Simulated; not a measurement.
# Monolayer GeSe in a field along the normal: induced dipole (PBEsol)

A gate puts a field across monolayer GeSe. How large is the induced dipole, and what happens to the gap?

All values are computed: unnamed code, PBEsol, plane waves, no spin–orbit coupling; sawtooth field with a dipole correction, atoms held at their zero-field places, cell area 16.73 Å². The field is the one in the vacuum. Energy changes count from the zero-field run.

| field (V/Å) | dipole (e·Å) | energy change (meV) | gap on the path (eV) |
| --- | --- | --- | --- |
| 0.05 | 0.023 | -0.6 | 0.83 |
| 0.1 | ? | ? | ? |
| 0.2 | 0.093 | -9.3 | 0.83 |
| 0.3 | 0.140 | -21.0 | 0.83 |
| 0.4 | 0.187 | -37.4 | 0.83 |

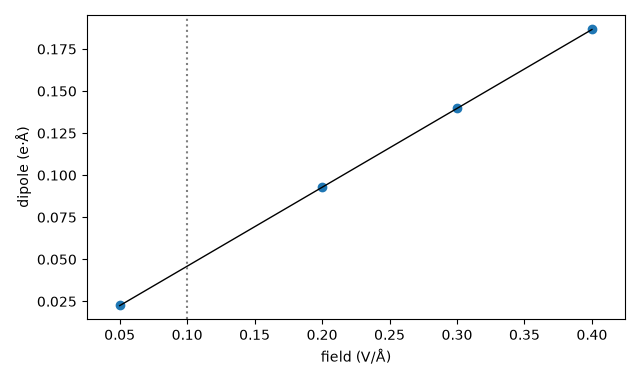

The shown rows (points), the fit (line) and the place of the withheld row (dotted).

**Fit.** A least-squares line through the shown values, as rounded, is dipole = -0.001 + 0.469 × field (V/Å); it misses them by 0.001 e·Å at most. The fit misses the rows by 0.000 e·Å on average, and their plain mean by 0.053 e·Å, so the fit does better. The slope is the electronic polarisability of the cell, α = 0.469 e·Å²/V. It also sets the energy, −αF²/2 for a sheet without a dipole of its own: -37.5 meV at 0.4 V/Å. From the weakest to the strongest field the gap on the path changes by +0.00 eV.

**The withheld row.** The prediction is -0.001 + 0.469 × (0.1) = 0.046 e·Å. The run gave dipole 0.047 e·Å, energy change -2.3 meV, gap on the path 0.83 eV. The miss in dipole is +0.001 e·Å, within the scatter of the fitted rows. The mean of the shown rows would have missed by -0.064 e·Å.

Ions don't move, so the lattice part of the screening is missing; semilocal functionals overestimate polarisabilities somewhat.

Measured cost of this study's runs, whether or not they are used above (GeSe, 4 atoms, cutoff 420 eV), all on 4 threads of Arm Neoverse V2, shared host:

| run | level | k-mesh | runs | wall time |
| --- | --- | --- | --- | --- |
| relaxation of atoms | PBEsol+D3(BJ) | 6×6×1 | 1 | 14 s |
| SCF, states at listed k-points and DOS | PBEsol | 8×6×1 | 1 | 14 s |
| SCF and bands | PBEsol | 8×6×1 | 5 | 14 to 15 s each |
